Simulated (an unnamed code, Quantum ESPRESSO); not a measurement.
# HfO2 (Fm-3m): modes at Γ and the response to a field, part 2 of 3

Which modes does HfO2 (Fm-3m) have at the zone centre?

Quantum ESPRESSO 7.5; DFT LDA, scalar-relativistic, plane waves, JTH PAW pseudopotentials.

So far. Step 2 (A probe with smearing): A gap of 3.5 eV opens on this mesh, so the crystal is taken as an insulator; the start stands at -20 GPa. Step 4 (Ground state): The cell stands at 0.063 GPa, close enough for phonons. The relaxed cell has a = 4.978 Å (conventional setting).

## (5) Zone-centre response

At q = 0 one unit cell holds all displacements; symmetry groups them into irreducible representations that are solved one by one. The response to a field gives ε∞ and the Born charges, which polar modes need.

ph.in

```
phonons
&inputph
   prefix = 'x'
   outdir = './tmp'
   fildyn = 'g.dyn'
   tr2_ph = 1.0d-18
   epsil = .true.
/
0.000000000 0.000000000 0.000000000
```

Launch:

```console
$ OMP_NUM_THREADS=1 mpirun -n 4 ph.x -nk 4 -in ph.in > ph.out
```

The program printed:

```text
[banners, grids, parts of the stress and lines that vanish by symmetry left out]
[banner, memory and clock lines left out]
Program PHONON v.7.5

     ./tmp/x.save/

     file Hf.upf: wavefunction(s)  5S 5P 6P 5D 0D renormalized
     file O.upf: wavefunction(s)  0S 2P 0P renormalized

     IMPORTANT: XC functional enforced from input :
     Exchange-correlation= PW
                           (   1   4   0   0   0   0   0)
     Any further DFT definition will be discarded
     Please, verify this is what you really want

     G-vector sticks info

     Reading collected, re-writing distributed wavefunctions in ./tmp/

     Number and degeneracy of irreps per q-point
       N         xq(1)         xq(2)         xq(3)   N irreps
       1   0.000000000   0.000000000   0.000000000       3
        3   3   3

     Calculation of q =    0.0000000   0.0000000   0.0000000

     phonons

     bravais-lattice index     =            2
     lattice parameter (alat)  =       9.4072  a.u.
     unit-cell volume          =     208.1237 (a.u.)^3
     number of atoms/cell      =            3
     number of atomic types    =            2
     kinetic-energy cut-off    =      50.0000  Ry
     charge density cut-off    =     250.0000  Ry
     convergence threshold     =      1.0E-18
     beta                      =       0.7000
     number of iterations used =            4
     Exchange-correlation= PW
                           (   1   4   0   0   0   0   0)

     celldm(1)=    9.40720  celldm(2)=    0.00000  celldm(3)=    0.00000
     celldm(4)=    0.00000  celldm(5)=    0.00000  celldm(6)=    0.00000

     crystal axes: (cart. coord. in units of alat)
               a(1) = ( -0.5000  0.0000  0.5000 )
               a(2) = (  0.0000  0.5000  0.5000 )
               a(3) = ( -0.5000  0.5000  0.0000 )

     reciprocal axes: (cart. coord. in units 2 pi/alat)
               b(1) = ( -1.0000 -1.0000  1.0000 )
               b(2) = (  1.0000  1.0000  1.0000 )
               b(3) = ( -1.0000  1.0000 -1.0000 )

     Atoms inside the unit cell:

     Cartesian axes

     site n.  atom      mass           positions (alat units)
        1  Hf    178.4900   tau(    1) = (    0.00000    0.00000    0.00000  )
        2  O      15.9990   tau(    2) = (   -0.75000    0.75000    0.75000  )
        3  O      15.9990   tau(    3) = (   -0.25000    0.25000    0.25000  )

     Computing dynamical matrix for
                    q = (   0.0000000   0.0000000   0.0000000 )

     49 Sym.Ops. (with q -> -q+G )

     G cutoff =  560.4040  (  13851 G-vectors)     FFT grid: ( 36, 36, 36)
     G cutoff =  448.3232  (   9841 G-vectors)  smooth grid: ( 30, 30, 30)
     number of k points=    29
                       cart. coord. in units 2pi/alat
        k(    1) = (   0.0000000   0.0000000   0.0000000), wk =   0.0039062
        k(    2) = (  -0.1250000   0.1250000  -0.1250000), wk =   0.0312500
        k(    3) = (  -0.2500000   0.2500000  -0.2500000), wk =   0.0312500
        [... further k-points left out ...]

     PseudoPot. # 1 for Hf read from file:
     ./pseudo/Hf.upf
     Pseudo is Projector augmented-wave + core cor, Zval = 12.0
     Shape of augmentation charge: SINC**2
     Using radial grid of 1119 points,  6 beta functions with:
                l(1) =   0
                l(2) =   0
                l(3) =   1
                l(4) =   1
                l(5) =   2
                l(6) =   2
     Q(r) pseudized with 0 coefficients

     PseudoPot. # 2 for O  read from file:
     ./pseudo/O.upf
     Pseudo is Projector augmented-wave + core cor, Zval =  6.0
     Shape of augmentation charge: SINC**2
     Using radial grid of  943 points,  4 beta functions with:
                l(1) =   0
                l(2) =   0
                l(3) =   1
                l(4) =   1
     Q(r) pseudized with 0 coefficients

     Mode symmetry, O_h (m-3m)  point group:

     Electric field:
     Dielectric constant
     Born effective charges as d Force / d E

     Atomic displacements:
     There are    3 irreducible representations

     Representation     1      3 modes -  To be done

     Representation     2      3 modes -  To be done

     Representation     3      3 modes -  To be done

     Alpha used in Ewald sum =   2.4000

     Electric Fields Calculation

      thresh= 1.000E-02 alpha_mix =  0.700 |ddv_scf|^2 =  1.796E-08

      thresh= 1.340E-05 alpha_mix =  0.700 |ddv_scf|^2 =  3.526E-10

      thresh= 1.878E-06 alpha_mix =  0.700 |ddv_scf|^2 =  1.583E-11

      thresh= 3.978E-07 alpha_mix =  0.700 |ddv_scf|^2 =  4.882E-13

      thresh= 6.987E-08 alpha_mix =  0.700 |ddv_scf|^2 =  1.511E-14

      thresh= 1.229E-08 alpha_mix =  0.700 |ddv_scf|^2 =  1.538E-17

      thresh= 3.922E-10 alpha_mix =  0.700 |ddv_scf|^2 =  7.851E-19

     End of electric fields calculation

          Dielectric constant in cartesian axis

          (       5.303403104      -0.000000000      -0.000000000 )
          (      -0.000000000       5.303403104       0.000000000 )
          (      -0.000000000       0.000000000       5.303403104 )

          Effective charges (d Force / dE) in cartesian axis without acoustic sum rule applied (asr)

           atom    1  Hf    Mean Z*:        5.52903
      Ex  (        5.52903       -0.00000       -0.00000 )
      Ey  (       -0.00000        5.52903        0.00000 )
      Ez  (       -0.00000        0.00000        5.52903 )
           atom    2  O     Mean Z*:       -2.76530
      Ex  (       -2.76530        0.00000        0.00000 )
      Ey  (        0.00000       -2.76530        0.00000 )
      Ez  (       -0.00000        0.00000       -2.76530 )
           atom    3  O     Mean Z*:       -2.76530
      Ex  (       -2.76530       -0.00000       -0.00000 )
      Ey  (       -0.00000       -2.76530       -0.00000 )
      Ez  (       -0.00000       -0.00000       -2.76530 )

          Effective charges Sum: Mean:       -0.00156
             -0.00156       -0.00000       -0.00000
             -0.00000       -0.00156        0.00000
             -0.00000        0.00000       -0.00156

          Effective charges (d Force / dE) in cartesian axis with asr applied:
           atom    1  Hf    Mean Z*:        5.52955
      E*x (        5.52955       -0.00000       -0.00000 )
      E*y (       -0.00000        5.52955        0.00000 )
      E*z (       -0.00000        0.00000        5.52955 )
           atom    2  O     Mean Z*:       -2.76478
      E*x (       -2.76478        0.00000        0.00000 )
      E*y (        0.00000       -2.76478        0.00000 )
      E*z (        0.00000        0.00000       -2.76478 )
           atom    3  O     Mean Z*:       -2.76478
      E*x (       -2.76478        0.00000       -0.00000 )
      E*y (       -0.00000       -2.76478       -0.00000 )
      E*z (       -0.00000       -0.00000       -2.76478 )

     Representation #   1 modes #   1   2   3

     Self-consistent Calculation

      thresh= 1.000E-02 alpha_mix =  0.700 |ddv_scf|^2 =  1.460E-06

      thresh= 1.208E-04 alpha_mix =  0.700 |ddv_scf|^2 =  3.016E-08

      thresh= 1.737E-05 alpha_mix =  0.700 |ddv_scf|^2 =  2.369E-11

      thresh= 4.867E-07 alpha_mix =  0.700 |ddv_scf|^2 =  1.189E-13

      thresh= 3.448E-08 alpha_mix =  0.700 |ddv_scf|^2 =  4.334E-16

      thresh= 2.082E-09 alpha_mix =  0.700 |ddv_scf|^2 =  6.406E-18

      thresh= 2.531E-10 alpha_mix =  0.700 |ddv_scf|^2 =  5.034E-20

     End of self-consistent calculation

     Convergence has been achieved

     Representation #   2 modes #   4   5   6

     Self-consistent Calculation

[...]
End of self-consistent calculation

     Convergence has been achieved

     Representation #   3 modes #   7   8   9

     Self-consistent Calculation

[...]
thresh= 1.078E-04 alpha_mix =  0.700 |ddv_scf|^2 =  2.890E-08

      thresh= 1.700E-05 alpha_mix =  0.700 |ddv_scf|^2 =  4.089E-10

      thresh= 2.022E-06 alpha_mix =  0.700 |ddv_scf|^2 =  2.945E-12

      thresh= 1.716E-07 alpha_mix =  0.700 |ddv_scf|^2 =  5.763E-14

      thresh= 2.401E-08 alpha_mix =  0.700 |ddv_scf|^2 =  3.570E-16

      thresh= 1.890E-09 alpha_mix =  0.700 |ddv_scf|^2 =  1.717E-18

      thresh= 1.310E-10 alpha_mix =  0.700 |ddv_scf|^2 =  3.991E-20

     End of self-consistent calculation

     Convergence has been achieved

     Number of q in the star =    1
     List of q in the star:
          1   0.000000000   0.000000000   0.000000000

          Dielectric constant in cartesian axis

          (       5.303403104      -0.000000000      -0.000000000 )
          (      -0.000000000       5.303403104       0.000000000 )
          (      -0.000000000       0.000000000       5.303403104 )

          Effective charges (d Force / dE) in cartesian axis without acoustic sum rule applied (asr)

           atom    1  Hf    Mean Z*:        5.52903
      Ex  (        5.52903       -0.00000       -0.00000 )
      Ey  (       -0.00000        5.52903        0.00000 )
      Ez  (       -0.00000        0.00000        5.52903 )
           atom    2  O     Mean Z*:       -2.76530
      Ex  (       -2.76530        0.00000        0.00000 )
      Ey  (        0.00000       -2.76530        0.00000 )
      Ez  (       -0.00000        0.00000       -2.76530 )
           atom    3  O     Mean Z*:       -2.76530
      Ex  (       -2.76530       -0.00000       -0.00000 )
      Ey  (       -0.00000       -2.76530       -0.00000 )
      Ez  (       -0.00000       -0.00000       -2.76530 )

          Effective charges Sum: Mean:       -0.00156
             -0.00156       -0.00000       -0.00000
             -0.00000       -0.00156        0.00000
             -0.00000        0.00000       -0.00156

          Effective charges (d Force / dE) in cartesian axis with asr applied:
           atom    1  Hf    Mean Z*:        5.52955
      E*x (        5.52955       -0.00000       -0.00000 )
      E*y (       -0.00000        5.52955        0.00000 )
      E*z (       -0.00000        0.00000        5.52955 )
           atom    2  O     Mean Z*:       -2.76478
      E*x (       -2.76478        0.00000        0.00000 )
      E*y (        0.00000       -2.76478        0.00000 )
      E*z (        0.00000        0.00000       -2.76478 )
           atom    3  O     Mean Z*:       -2.76478
      E*x (       -2.76478        0.00000       -0.00000 )
      E*y (       -0.00000       -2.76478       -0.00000 )
      E*z (       -0.00000       -0.00000       -2.76478 )

     Diagonalizing the dynamical matrix

     q = (    0.000000000   0.000000000   0.000000000 )

 **************************************************************************
     freq (    1) =      -0.015958 [THz] =      -0.532306 [cm-1]
     freq (    2) =      -0.015958 [THz] =      -0.532306 [cm-1]
     freq (    3) =      -0.015958 [THz] =      -0.532306 [cm-1]
     freq (    4) =       8.024762 [THz] =     267.677264 [cm-1]
     freq (    5) =       8.024762 [THz] =     267.677264 [cm-1]
     freq (    6) =       8.024762 [THz] =     267.677264 [cm-1]
     freq (    7) =      18.242904 [THz] =     608.517793 [cm-1]
     freq (    8) =      18.242904 [THz] =     608.517793 [cm-1]
     freq (    9) =      18.242904 [THz] =     608.517793 [cm-1]
 **************************************************************************

     Mode symmetry, O_h (m-3m)  point group:

     freq (   1-   3) =         -0.5  [cm-1]   --> T_1u G_15  G_4- I
     freq (   4-   6) =        267.7  [cm-1]   --> T_1u G_15  G_4- I
     freq (   7-   9) =        608.5  [cm-1]   --> T_2g G_25' G_5+ R
```

This step gave:

- miss of the charge sum rule: 0.001570 e
- largest acoustic frequency at the zone centre before the sum rule: -0.53 cm⁻¹
- highest optical zone-centre mode (no LO-TO term): 608.5 cm⁻¹
- lowest optical zone-centre mode: 267.7 cm⁻¹
- mean high-frequency dielectric constant: 5.303
- largest Born charge in size (third of the trace): 5.529 e

Born charge (rows field, columns displacement), before the sum rule (e), principal values of the symmetric part by kind of site:

```csv
atom,atoms with these values,low,middle,high,mean
Hf1,1,5.53,5.53,5.53,5.53
O2,2,-2.77,-2.77,-2.77,-2.77
```

In full for O2:

```
-2.77  0.00  0.00
 0.00 -2.77  0.00
 0.00  0.00 -2.77
```

High-frequency dielectric tensor:

```
5.30 0.00 0.00
0.00 5.30 0.00
0.00 0.00 5.30
```

The acoustic modes at Γ come out as far as 0.5 cm⁻¹ from zero, where they should vanish, a small numerical error; the Born charges miss their sum rule by 0.0016 e, which is good.

## (6) Zone-centre analysis

A rigid shift of the crystal must cost nothing, but grids and finite bases break this; the acoustic sum rule is imposed before the matrix is diagonalised again. With Born charges the intensities follow, and the static dielectric tensor.

dynmat.in

```
&input
   fildyn = 'g.dyn'
   asr = 'simple'
   fileig = 'dynmat.eig'
   lperm = .true.
/
```

Launch:

```console
$ dynmat.x -in dynmat.in > dynmat.out
```

The program printed:

```text
[banner, memory and clock lines left out]
Program DYNMAT v.7.5

     Reading Dynamical Matrix from file g.dyn
     ...Force constants read
     ...epsilon and Z* read
     A direction for q was not specified:TO-LO splitting will be absent

     Polarizability (A^3 units)
     multiply by 0.410767 for Clausius-Mossotti correction
        10.561534   -0.000000   -0.000000
        -0.000000   10.561534    0.000000
        -0.000000    0.000000   10.561534

     IR activities are in (D/A)^2/amu units

# mode   [cm-1]    [THz]      IR
    1      0.00    0.0000    0.0000
    2      0.00    0.0000    0.0000
    3      0.00    0.0000    0.0000
    4    267.69    8.0250   25.9980
    5    267.69    8.0250   25.9980
    6    267.69    8.0250   25.9980
    7    608.52   18.2430    0.0000
    8    608.52   18.2430    0.0000
    9    608.52   18.2430    0.0000

Electronic dielectric permittivity tensor (relative, adimensional)
         5.303403   -0.000000   -0.000000
        -0.000000    5.303403    0.000000
        -0.000000    0.000000    5.303403

 ... with zone-center polar mode contributions
        30.394275   -0.000000    0.000000
        -0.000000   30.394275   -0.000000
         0.000000   -0.000000   30.394275

[end of the log left out, with the tail of the file of modes that dynmat.x writes under the same name]
```

Numbers from this step:

- mean static dielectric constant: 30.39

Unit eigenvectors of the mass-weighted matrix after the sum rule; no LO-TO term. Modes at Γ, with each element's share of the kinetic energy:

| mode | frequency (cm⁻¹) | symmetry | Hf % | O % |
| --- | --- | --- | --- | --- |
| 1 | 0.0 | acoustic | 85 | 15 |
| 2 | 0.0 | acoustic | 85 | 15 |
| 3 | 0.0 | acoustic | 85 | 15 |
| 4 | 267.7 | T1u | 15 | 85 |
| 5 | 267.7 | T1u | 15 | 85 |
| 6 | 267.7 | T1u | 15 | 85 |
| 7 | 608.5 | T2g | 0 | 100 |
| 8 | 608.5 | T2g | 0 | 100 |
| 9 | 608.5 | T2g | 0 | 100 |

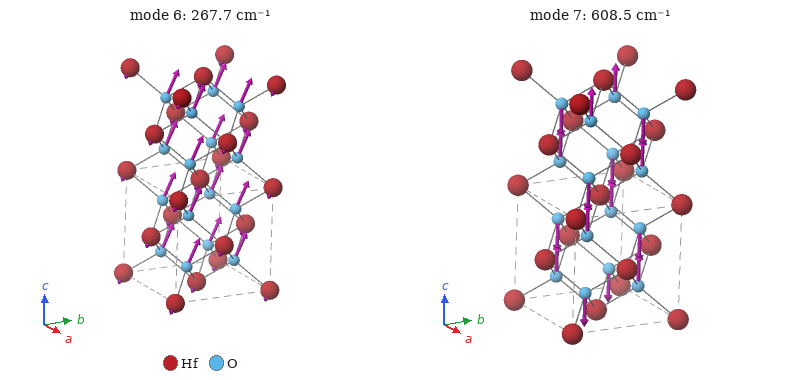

Displacement patterns of modes 6 and 7 at Γ; arrows are exaggerated. 1×1×2 conventional cells are drawn. Some periodic images of atoms are drawn too.

Degenerate modes summed, no LO-TO term. Infrared lines, with heights relative to the strongest:

| position (cm⁻¹) | lines merged | label | IR intensity, relative |
| --- | --- | --- | --- |
| 268 | 3 | T1u | 100 |
| 609 | 3 | T2g | 0.0 |

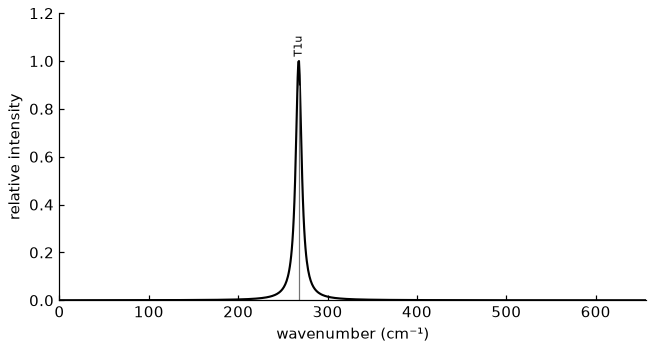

The infrared spectrum, broadened with Lorentzians of width 8 cm⁻¹; bars mark the lines.

Static dielectric tensor (ions relaxed, fixed cell):

```
30.39  0.00  0.00
 0.00 30.39  0.00
 0.00  0.00 30.39
```

The rule moves no optical mode by more than 0.1 cm⁻¹.

## (7) Modes along a direction of q (1 0 0)

A longitudinal polar mode sets up a macroscopic field that stiffens it; the term hangs on the direction from which q goes to zero.

dynmat.in

```
&input
   fildyn = 'g.dyn'
   asr = 'simple'
   fileig = 'dynmat.eig'
   q(1) = 1.0
   q(2) = 0.0
   q(3) = 0.0
/
```

Launch:

```console
$ dynmat.x -in dynmat.in > dynmat.out
```

The program printed:

```text
[banner, memory and clock lines left out]
Program DYNMAT v.7.5

     Reading Dynamical Matrix from file g.dyn
     ...Force constants read
     ...epsilon and Z* read

     Polarizability (A^3 units)
     multiply by 0.410767 for Clausius-Mossotti correction
        10.561534   -0.000000   -0.000000
        -0.000000   10.561534    0.000000
        -0.000000    0.000000   10.561534

     IR activities are in (D/A)^2/amu units

# mode   [cm-1]    [THz]      IR
    1     -0.00   -0.0000    0.0000
    2     -0.00   -0.0000    0.0000
    3      0.00    0.0000    0.0000
    4    267.69    8.0250   25.9980
    5    267.69    8.0250   25.9980
    6    608.52   18.2430    0.0000
    7    608.52   18.2430    0.0000
    8    608.52   18.2430    0.0000
    9    640.83   19.2117   25.9980

[end of the log left out, with the tail of the file of modes that dynmat.x writes under the same name]
```

This step gave:

```yaml
highest_mode_moved_by_the_lo_to_term: 640.8 cm⁻¹
```

Zone-centre frequencies as printed; negative means imaginary. Modes:

```csv
mode,frequency (cm⁻¹)
1,0
2,0
3,0
4,267.7
5,267.7
6,608.5
7,608.5
8,608.5
9,640.8
```

The field moves one mode, from 268 to 641 cm⁻¹; the others stay.

(Continued in part 3 of 3.)

[Host names and launcher messages were left out of these logs when they were recorded.]

[Logs are printed without paths, hosts, clocks, repeated set-up lines and the standing remarks that a program may print on its own settings, such as how far it seeks lower states.]

[Hosts, paths, dates, database ids (printed as entryN), source tags and the programs' standing remarks are cut or masked in the printed files.]
